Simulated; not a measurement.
# LiBr (Fm-3m): phonons and vibrational spectra

Wanted: phonon frequencies of LiBr (Fm-3m) and what follows from them.

Calculated with an electronic-structure code; DFT PBE, scalar-relativistic, plane waves, PAW.

**1. The structure**

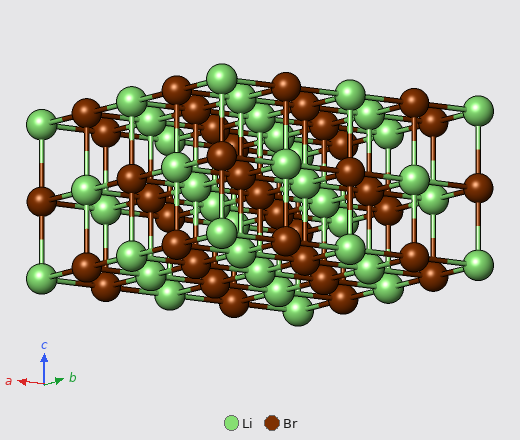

The cell as given, from a free direction (lithium green, bromine brown). 2×2×1 cells are drawn. This picture shows the conventional cell, with its axes. Some periodic images of atoms are drawn too.

**2. Relaxation**

Harmonic phonons are second derivatives at a point where the forces vanish, and they are wanted at zero stress, so atoms and cell are relaxed first.

input.yaml reads:

```yaml
crystal:
  lattice:
    - [0.0, 2.75065, 2.75065]
    - [2.75065, 0.0, 2.75065]
    - [2.75065, 2.75065, 0.0]
  atoms:
    - { symbol: Li, position: [0.0, 0.0, 0.0] }
    - { symbol: Br, position: [0.5, 0.5, 0.5] }
kpoints:
  mp_grid: { grid: [8, 8, 8] }
hamiltonian:
  xc: pbe
scf:
  occupations: { method: gaussian, width: 0.02 }
output:
  forces: true
  stress: true
  eigenvalues: true
relax:
  adjacent_minimum: "off"
  f_tol: 0.005
  max_steps: 80
  cell: { stress_tol: 0.05 }
```

The run is started by

```console
> dft run input.yaml --threads 4 --pin off --max-ram 7168MiB --backend cpu --events-out ev --progress --plain --runs-dir out
```

Numbers of over 12 decimals in the logs are rounded to 6 here.

The program printed:

```text
Engine: dft, aarch64-unknown-linux-gnu
Pseudopotentials: kind: paw
Pseudopotential: Li, paw, valence charge 3, recommended cutoff 420 eV (normal), Li.paw
Pseudopotential: Br, paw, valence charge 7, recommended cutoff 420 eV (normal), Br.paw
Functional definition: PBE
  parameter kappa = 0.804
  parameter beta = 0.066725
  exchange = pbe_x(kappa = kappa, mu = beta*pi^2/3)
  correlation = pbe_c(beta = beta)
Crystal: 2 atoms, lattice volume = 41.623 Å³
Basis set: ecut = 420 eV, 869 PW (Γ), exchange–correlation on 54×54×54 points (8 copies of the dense FFT grid, shifted against one another)
Bands: 9, of which v1, the nominal top of the filled ones, is band 5 counted from 1 (4 counted from 0)
Symmetry: 48 space group operations
Space group: Fm-3m (ITA 225), of the structure as read, at distance tolerance 3.5e-5 Å
k-points: 29 of 512
Non-local potential: Li, projectors of the file, l = 0: 3, l = 1: 2, l = 2: 1
Non-local potential: Br, projectors of the file, l = 0: 2, l = 1: 2, l = 2: 2
PAW form: soft (Blöchl's): semilocal exchange-correlation on the pseudo side does not see the compensation charge
PAW one-centre angular grid: Li, 110 points (default); XC on 64 Gauss nodes
PAW one-centre angular grid: Br, 110 points (default); XC on 64 Gauss nodes
Initial density: superposition of atomic densities (neutral atoms: chi_scale 0, normalization atom), corrected by the library's trained network
Initial wavefunctions: pseudopotential atomic-orbital guess
Functional: x = pbe(κ = 0.804, μ = 0.219515), c = pbe(β = 0.066725)
SCF iter   1: F=—  HF=-2990.959294 eV  |F-HF|=—  |Δ(HF+E_count)|=         —  Δρ=3.07e-4  dr2=5.88e-5  ethr=1.77e-3  ⟨swp⟩=7.5  Hψ=1998  notcnv=0
preconditioner: auto → none  [insulator: Δε(μ)=4.935 eV  Ē_g=12.922 eV  σ=0.020 eV  W_gap=1.00  n_scr=8 (ndim 8)  ℏωp=16.3 eV  f_vac=0.000  D(μ)=0.00/eV (n_scr^D=0)  ε∞_Penn≈2.6]
SCF iter   2: F=—  HF=-2990.959353 eV  |F-HF|=—  |Δ(HF+E_count)|=   5.83e-5  Δρ=2.11e-4  dr2=3.19e-5  ethr=5.88e-7  ⟨swp⟩=3.1  Hψ=751  notcnv=0
SCF iter   3: F=—  HF=-2990.959369 eV  |F-HF|=—  |Δ(HF+E_count)|=   1.62e-5  Δρ=3.16e-4  dr2=7.09e-5  ethr=3.19e-7  ⟨swp⟩=2.0  Hψ=377  notcnv=0
SCF iter   4: F=—  HF=-2990.959349 eV  |F-HF|=—  |Δ(HF+E_count)|=   2.00e-5  Δρ=1.57e-4  dr2=1.74e-5  ethr=3.19e-7  ⟨swp⟩=2.2  Hψ=375  notcnv=0
SCF iter   5: F=—  HF=-2990.959343 eV  |F-HF|=—  |Δ(HF+E_count)|=   6.19e-6  Δρ=3.65e-5  dr2=9.37e-7  ethr=1.74e-7  ⟨swp⟩=2.3  Hψ=376  notcnv=0
SCF iter   6: F=-2990.959342 eV  HF=-2990.959342 eV  |F-HF|=1.53e-8  |Δ(HF+E_count)|=   3.41e-7  Δρ=5.58e-6  dr2=2.13e-8  ethr=1.00e-9  ⟨swp⟩=3.4  Hψ=1010  notcnv=0
SCF 1 converged in 6 iterations: F = -2990.959342 eV  dr2 = 2.13e-8
  greatest PAW one-centre occupation: 1.000 electrons in one spin orbital (limit 2), on the Li atom at site 0 (counted from 0), in its partial waves of l = 0
relax step   1: F+E_penalty+E_count = -2990.95934239 eV  Δ(F+E_penalty+E_count) = +0.000e0 eV  max|allowed force component| = 2.051e-29 eV/Å  Δτ_max = 0.0000 Å  P = +0.137 GPa  Ω = 41.623 Å³  (6 SCF iters, dr2 threshold 1.00e-7 eV, accepted)
Crystal: 2 atoms, lattice volume = 41.839 Å³
Initial density: handed on by an earlier stage of this run
Initial wavefunctions: those handed on with the density
iter 1 solved again at ethr=7.04e-8 eV; its pass at ethr=3.10e-3 eV (dr2=7.04e-6 eV) is discarded
SCF iter   1: F=—  HF=-2990.959419 eV  |F-HF|=—  |Δ(HF+E_count)|=         —  Δρ=1.03e-4  dr2=7.75e-6  ethr=7.04e-8  ⟨swp⟩=3.3  Hψ=2333  notcnv=0
preconditioner: auto → none  [insulator: Δε(μ)=4.918 eV  Ē_g=12.903 eV  σ=0.020 eV  W_gap=1.00  n_scr=8 (ndim 8)  ℏωp=16.2 eV  f_vac=0.000  D(μ)=0.00/eV (n_scr^D=0)  ε∞_Penn≈2.6]
SCF iter   2: F=—  HF=-2990.959426 eV  |F-HF|=—  |Δ(HF+E_count)|=   7.76e-6  Δρ=4.62e-5  dr2=1.24e-6  ethr=7.04e-8  ⟨swp⟩=2.0  Hψ=403  notcnv=0
SCF iter   3: F=—  HF=-2990.959426 eV  |F-HF|=—  |Δ(HF+E_count)|=   4.48e-7  Δρ=9.84e-6  dr2=5.49e-8  ethr=1.24e-8  ⟨swp⟩=2.0  Hψ=366  notcnv=0
SCF iter   4: F=-2990.959426 eV  HF=-2990.959426 eV  |F-HF|=8.88e-10  |Δ(HF+E_count)|=   2.38e-9  Δρ=1.58e-6  dr2=8.76e-10  ethr=4.70e-10  ⟨swp⟩=5.7  Hψ=1095  notcnv=0
SCF 2 converged in 4 iterations: F = -2990.959426 eV  dr2 = 8.76e-10
relax step   2: F+E_penalty+E_count = -2990.95942583 eV  Δ(F+E_penalty+E_count) = -8.343e-5 eV  max|allowed force component| = 5.029e-30 eV/Å  Δτ_max = 0.0000 Å  P = +0.003 GPa  Ω = 41.839 Å³  energy of the carried Pulay correction = -1.041e-5 eV  (4 SCF iters, dr2 threshold 4.70e-8 eV, accepted)
Initial wavefunctions: pseudopotential atomic-orbital guess (no wavefunctions were taken with the density)
iter 1 solved again at ethr=2.90e-5 eV; its pass at ethr=3.10e-3 eV (dr2=2.90e-3 eV) is discarded
SCF iter   1: F=—  HF=-2990.959409 eV  |F-HF|=—  |Δ(HF+E_count)|=         —  Δρ=3.67e-5  dr2=1.65e-8  ethr=2.90e-5  ⟨swp⟩=2.1  Hψ=2503  notcnv=0
eigensolver tolerance schedule: the retry pair's looser diagonalisation over-reported the residual by 176206.53 of it (diagonalisation noise at an unbounded share of the residual, at the tolerance the schedule requests for it); recorded, not acted on — ethr = c·dr2/N_el stays at c = 1.0e-1
preconditioner: auto → none  [insulator: Δε(μ)=4.915 eV  Ē_g=12.901 eV  σ=0.020 eV  W_gap=1.00  n_scr=8 (ndim 8)  ℏωp=16.2 eV  f_vac=0.000  D(μ)=0.00/eV (n_scr^D=0)  ε∞_Penn≈2.6]
SCF iter   2: F=—  HF=-2990.959435 eV  |F-HF|=—  |Δ(HF+E_count)|=   2.54e-5  Δρ=1.83e-5  dr2=4.74e-9  ethr=1.65e-10  ⟨swp⟩=4.0  Hψ=638  notcnv=0
SCF iter   3: F=—  HF=-2990.959437 eV  |F-HF|=—  |Δ(HF+E_count)|=   2.30e-6  Δρ=8.30e-6  dr2=9.69e-10  ethr=4.74e-11  ⟨swp⟩=2.5  Hψ=404  notcnv=0
SCF iter   4: F=-2990.959438 eV  HF=-2990.959438 eV  |F-HF|=4.55e-12  |Δ(HF+E_count)|=   5.93e-7  Δρ=1.62e-7  dr2=1.84e-11  ethr=1.00e-12  ⟨swp⟩=5.9  Hψ=1649  notcnv=0
SCF 3 converged in 4 iterations: F = -2990.959438 eV  dr2 = 1.84e-11
relax step   3: F+E_penalty+E_count = -2990.95943763 eV  Δ(F+E_penalty+E_count) = -1.181e-5 eV  max|allowed force component| = 5.838e-30 eV/Å  Δτ_max = 0.0000 Å  P = +0.002 GPa  Ω = 41.839 Å³  stress off target by 2.20e-3 GPa  SCF on the basis re-selected at this cell (its energy is not comparable with the rows above)  (4 SCF iters)
basis re-selected at this cell: Δ(F+E_penalty+E_count) = -1.181e-5 eV, ΔP = -0.000 GPa vs the last step (what re-selecting the basis moved, of the pressure what is left beyond the Pulay correction that the steps carried, after the strain that the cell walked since its last selection, with what the two solves' SCF thresholds leave and, on support functions, any second-order correction that the steps lacked; it is no m [...]
SCF converged after 4 iterations
Free energy (F): -2990.959438 eV
Harris-Foulkes:  -2990.959438 eV  (|F-HF|=4.55e-12)
Internal energy: -2990.959438 eV  (E = F + TS)
E sigma→0 (E₀):  -2990.959438 eV
Fermi energy:    4.452564 eV
--- Per-component energies (eV) ---
  E_band       = -102.539163
  E_kinetic    = 155.557384
  E_local      = -313.132732  (includes V_loc(G=0)·N_el)
  E_nonlocal   = 37.098103
  E_hartree    = 80.276205
  E_xc         = -275.912504
  E_vxc        = -118.272850  (∫ρ·V_xc dr)
  E_paw        = -2267.624630  (= ΣΔE_a)
  E_vpaw       = -24.341549  (= ΣTr[D̂ρ^β])
  E_aug_tail   = 0.000023  (compensation charges beyond the density's cutoff)
  E_ewald      = -407.221287
  E_smearing   = -0.000000  (= −TS)
  E_closure    = -0.000000  (closes the sum)
  Σ components = -2990.959438   (vs F -2990.959438, Δ=0.00e0)
--- Forces (eV/Å), atoms counted from 1 ---
  atom   1  Li    -0.00000000     0.00000000    -0.00000000
  atom   2  Br     0.00000000    -0.00000000    -0.00000000
  max |Σ_I F_I| component: 1.15e-29 eV/Å
--- Stress (GPa, compression-positive) ---
        0.002200      -0.000000      -0.000000
       -0.000000       0.002200      -0.000000
       -0.000000      -0.000000       0.002200
  P = ⅓ Tr σ = 0.0022 GPa (0.022 kbar)
--- Band table (eV; the first three rows and the last of 29) ---
  k-point 0: bands = ["-42.4001", "-11.4197", "1.9948", "1.9948", "1.9948", "6.9102", "12.5040", "12.5040", "12.5040"]
  k-point 1: bands = ["-42.3999", "-11.3572", "1.4149", "1.9530", "1.9530", "7.4361", "11.7559", "12.3146", "12.3146"]
  k-point 2: bands = ["-42.3996", "-11.1992", "0.3335", "1.8578", "1.8578", "7.9496", "11.1887", "11.1887", "11.7111"]
  k-point 28: bands = ["-42.3988", "-10.7726", "-0.1236", "-0.1236", "0.8657", "9.9879", "10.5554", "11.4332", "11.4332"]
--- Relaxed structure (2 steps of the walk, 2 accepted, 1 SCFs on fresh bases) ---
  F+E_penalty+E_count = -2990.95943763 eV   max|allowed force component| = 5.838e-30 eV/Å   (the final SCF, on the basis selected at the relaxed cell)
  cell:  # Å, volume = 41.8394 Å³
    - [0.0, 2.755404, 2.755404]
    - [2.755404, 0, 2.755404]
    - [2.755404, 2.755404, 0]
  atoms:
    - { symbol: Li, position: [0, 0, 0] }
    - { symbol: Br, position: [0.5, 0.5, 0.5] }
```

The job ended after 0.86 s (4 threads of Arm Neoverse V2, shared host; peak memory 0.29 GiB).

Step by step:

| step | energy less that of the first step (eV) | largest force component (eV/Å) | pressure (GPa) | volume (Å³) |
| --- | --- | --- | --- | --- |
| 1 | 0.0000 | 0.0000 | 0.14 | 41.62 |
| 2 | -0.0001 | 0.0000 | 0.00 | 41.84 |
| 3* | -0.0001 | 0.0000 | 0.00 | 41.84 |

Relaxation steps marked * repeat the geometry before them on a plane-wave basis chosen anew for their cell, so energy and pressure can jump there.

The run keeps the 48 symmetry operations that it works with, so distortions that break them were not tested.

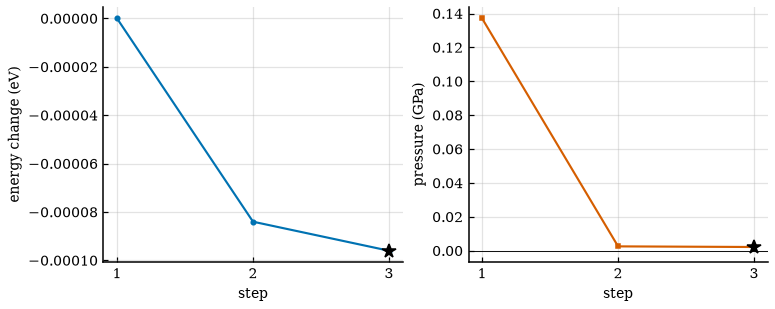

Energy and pressure along the relaxation. Stars mark steps on a basis chosen anew.

| conventional cell, symmetrised | before | after | change |
| --- | --- | --- | --- |
| a (Å) | 5.501 | 5.511 | +0.2 % |
| b (Å) | 5.501 | 5.511 | +0.2 % |
| c (Å) | 5.501 | 5.511 | +0.2 % |
| volume (Å³/atom) | 20.81 | 20.92 | +0.5 % |

Final coordinates:

```xyz
2
Lattice="0.0000 2.7554 2.7554 2.7554 0.0000 2.7554 2.7554 2.7554 0.0000" Properties=species:S:1:pos:R:3 pbc="T T T"
Li    0.0000    0.0000    0.0000
Br    2.7554    2.7554    2.7554
```

Numbers from this step:

```yaml
pressure: 0.002200 GPa
gap_on_the_k_mesh: 4.915 eV
volume_per_atom: 20.92 Å³
direct_gap_on_mesh: 4.915 eV
```

In this step the volume went from 20.81 to 20.92 Å³/atom.

**3. Relaxing to small forces for the phonons**

Phonons need a cell at rest on their own settings, so the relaxation is repeated with tight tolerances on forces and stress on the k mesh and occupations of the first response run.

input.yaml reads:

```yaml
crystal:
  lattice:
    - [0.0, 2.7554040619, 2.7554040619]
    - [2.7554040619, 0.0, 2.7554040619]
    - [2.7554040619, 2.7554040619, 0.0]
  atoms:
    - { symbol: Li, position: [0.0, 0.0, 0.0] }
    - { symbol: Br, position: [0.5, 0.5, 0.5] }
kpoints:
  mp_grid: { grid: [8, 8, 8] }
hamiltonian:
  xc: pbe
scf:
  occupations: { method: fixed }
output:
  forces: true
  stress: true
  eigenvalues: true
  write_density: true
  write_potential: true
  elf: true
  volumetric_format: npy
relax:
  adjacent_minimum: "off"
  f_tol: 0.001
  max_steps: 60
  cell: { stress_tol: 0.01 }
```

The program printed:

```text
[...]
Crystal: 2 atoms, lattice volume = 41.839 Å³
Basis set: ecut = 420 eV, 869 PW (Γ), exchange–correlation on 54×54×54 points (8 copies of the dense FFT grid, shifted against one another)
Bands: 9, of which v1, the nominal top of the filled ones, is band 5 counted from 1 (4 counted from 0)
Symmetry: 48 space group operations
[...]
k-points: 29 of 512
[...]
P = ⅓ Tr σ = 0.0022 GPa (0.022 kbar)
--- Band table (eV; the first three rows and the last of 29) ---
[...]
--- Relaxed structure (1 steps of the walk, 1 accepted, 1 SCFs on fresh bases) ---
[...]
cell:  # Å, volume = 41.8394 Å³
    - [0.0, 2.7554040619, 2.7554040619]
    - [2.7554040619, 0.0, 2.7554040619]
    - [2.7554040619, 2.7554040619, 0.0]
  atoms:
    - { symbol: Li, position: [0.0, 0.0, 0.0] }
    - { symbol: Br, position: [0.5, 0.5, 0.5] }
[key lines of the parts left out:]
SCF converged after 8 iterations
Free energy (F): -2990.959438 eV
Fermi energy:    1.994795 eV
```

It took 0.68 s on 4 threads; peak memory 0.29 GiB; 2 s of CPU time.

Little changed from the start: no atom moved by 0.005 Å and no cell edge by 0.1 %.

This step gave:

* pressure: 0.002196 GPa

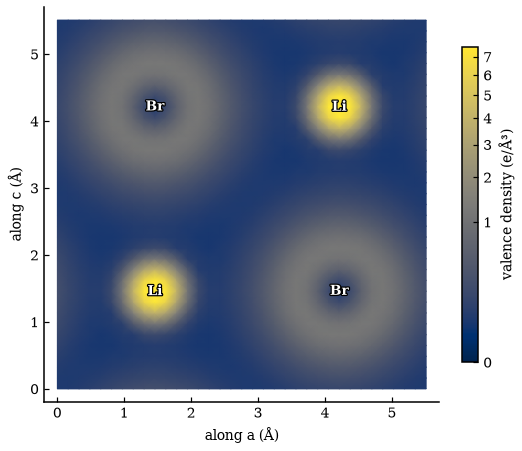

Valence density in the ac plane of the conventional cell at fractional y = 0.000, with atoms of Li and Br within 0.2 Å of it. It is the smooth field of the valence electrons, not physical close to the nuclei. The map starts off the cell's origin, so that atoms lie inside it. The colour scale is stretched toward low values.

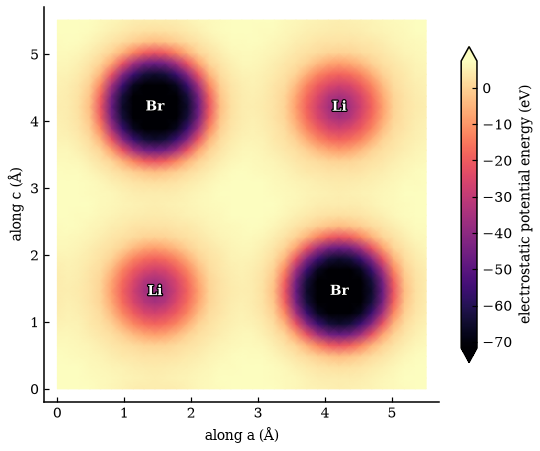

Electrostatic potential energy in the ac plane of the conventional cell at fractional y = 0.000, with atoms of Li and Br within 0.2 Å of it. With pseudopotentials it is smooth inside the atoms' cores, unlike the true potential. The map starts off the cell's origin, so that atoms lie inside it.

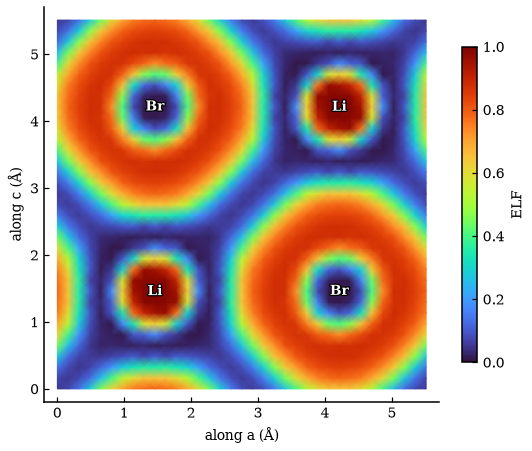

ELF in the ac plane of the conventional cell at fractional y = 0.000, with atoms of Li and Br within 0.2 Å of it. It is the smooth field of the valence electrons, not physical close to the nuclei. The map starts off the cell's origin, so that atoms lie inside it.

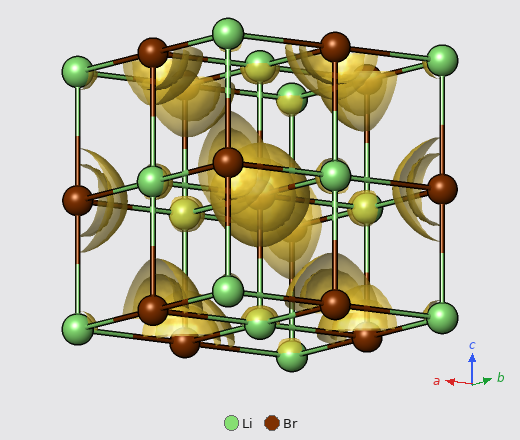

Surface of ELF = 0.85.

The forces vanish by symmetry and the pressure is 0.002 GPa, within the tolerances set. The cell now holds 20.92 Å³/atom.

[end of part 1 of 3]

[Logs are printed without paths, hosts, clocks, repeated set-up lines and the standing remarks that a program may print on its own settings, such as how far it seeks lower states.]

[Hosts, paths, dates, database ids (printed as entryN), source tags and the programs' standing remarks are cut or masked in the printed files.]
